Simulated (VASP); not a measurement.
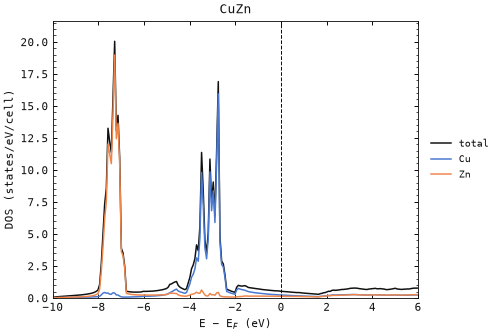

Density of states. Energies are counted from the Fermi level. The partial curves are projected inside the PAW spheres; the rest of the total lies in parts that aren't drawn and between the spheres.

Calculation on CsCl-type CuZn, space group Pm-3m (No. 221), 2 atoms in the cell; cubic a = 2.974 Å.

Computed with VASP: PBE, VASP PAW PBE potentials, release 64 (Cu, Zn), no spin polarisation, no spin-orbit coupling, 11×11×11 k mesh in the self-consistent step, 520 eV cutoff, Fermi-Dirac smearing of 0.1 eV.

Q: Metal or insulator, and how many states lie at the Fermi level?

A: It is a metal. The density of states at the Fermi level is about 0.52 per eV and cell (mean within 0.25 eV), or 0.26 per atom.

Q: What carries the states at the Fermi level?

A: By projected weight, the states within 0.3 eV of the Fermi level are Cu (64 %) and Zn (36 %).

The density of states was taken on a 17×17×17 mesh with the tetrahedron method. The cell was derived from a database entry in an earlier step, so it needn't be the measured one.

The VASP run behind this (2 atoms in its input) took 33 s on one MPI rank of Intel Xeon Platinum 8488C (Sapphire Rapids). Command: `mpirun -np 1 vasp_std > vasp.out`. The host was shared with other jobs.
